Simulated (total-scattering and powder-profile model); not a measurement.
# How small crystallites broaden the lines of Li₂Ga

Li₂Ga, orthorhombic, space group Cmcm (No. 63), a = 4.562 Å, b = 9.542 Å and c = 4.364 Å. The lines were simulated for Cu Kα₁ radiation with everything equal but the crystallites: large ones, ones of 100 nm and 8 nm, and ones with a microstrain of 0.4 %. The left panel shows the shape that the simulation gives one line, without its neighbours; the right one shows the widths of all lines.

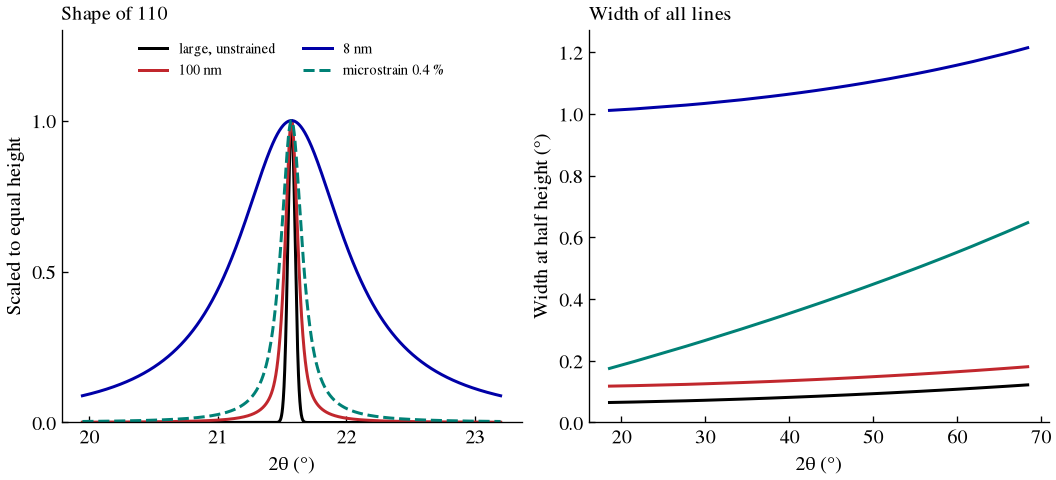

(110) at 21.6° is 0.066° wide for large, unstrained crystallites, which is the instrument's share, and 1.016° for crystallites of 8 nm. Scherrer's formula D = 0.9λ/(β cos θ), with the difference of 0.950° as β, gives 8.5 nm, close to the 8 nm put in. Microstrain, a spread of the lattice constants, broadens lines by 4ε tan θ and so acts most at high angles (0.175° to 0.647° wide over this range at 0.4 %), while the size broadens them by 1/cos θ, nearly evenly at low angles. That difference tells the two apart.
